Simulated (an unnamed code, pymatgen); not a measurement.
# Lattice constants of SrAg₄Sb₂: measured and computed

SrAg₄Sb₂, trigonal, space group R3̄m (No. 166); a = 4.740 Å and c = 25.029 Å, as measured (doi:10.1016/j.jssc.2012.04.042). The cell and the atoms were relaxed at zero pressure with six functionals in the unnamed code.

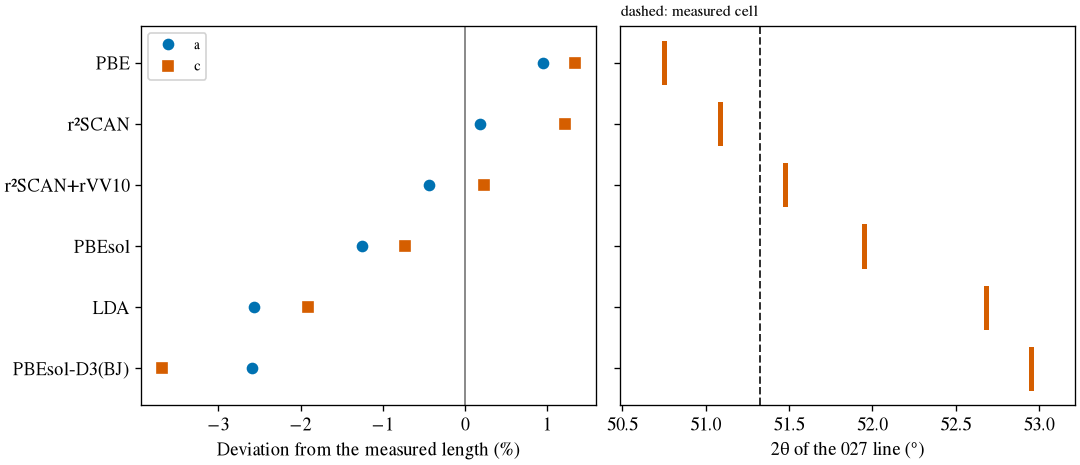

r²SCAN+rVV10 comes closest to the measured volume (−0.7 %); PBEsol-D3(BJ) gives the smallest cell (−8.6 %) and PBE the largest (+3.3 %). LDA, PBEsol and PBE follow in their usual order: LDA binds most strongly, PBE least. The dispersion correction in PBEsol-D3(BJ) makes the cell's volume 5.6 % smaller than with PBEsol alone, most of all along c. In a powder pattern that matters: with Cu Kα radiation (1.5418 Å) the (027) line stands at 51.32° for the measured cell and between 50.75° and 52.95° for the computed ones. The computed cells leave out thermal expansion and zero-point motion, which usually make a real cell slightly larger; it was measured at 295 K.

| functional | a (Å) | c (Å) | volume (%) |
| --- | --- | --- | --- |
| measured | 4.740 | 25.029 |  |
| PBEsol-D3(BJ) | 4.618 | 24.106 | −8.6 |
| LDA | 4.619 | 24.550 | −6.9 |
| PBEsol | 4.681 | 24.848 | −3.2 |
| r²SCAN+rVV10 | 4.719 | 25.088 | −0.7 |
| r²SCAN | 4.749 | 25.333 | +1.6 |
| PBE | 4.785 | 25.365 | +3.3 |

Measured cost of the runs behind these results (SrAg4Sb2), all on 8 threads of Arm Neoverse V2, shared host:

| program | run | level | atoms | k-mesh | cutoff | wall time |
| --- | --- | --- | --- | --- | --- | --- |
| pymatgen | X-ray powder pattern | – | – | – | – | 1.5 s |
| unnamed code | cell relaxation | PBEsol | 7 | 8×8×8 | 420 eV | 35 s |
| unnamed code | cell relaxation | PBE | 7 | 8×8×8 | 420 eV | 29 s |
| unnamed code | cell relaxation | LDA | 7 | 8×8×8 | 420 eV | 38 s |
| unnamed code | cell relaxation | r2SCAN | 7 | 8×8×8 | 500 eV | 53 s |
| unnamed code | cell relaxation | r2SCAN+rVV10 | 7 | 8×8×8 | 500 eV | 65 s |
| unnamed code | cell relaxation | PBEsol-D3(BJ) | 7 | 8×8×8 | 420 eV | 30 s |
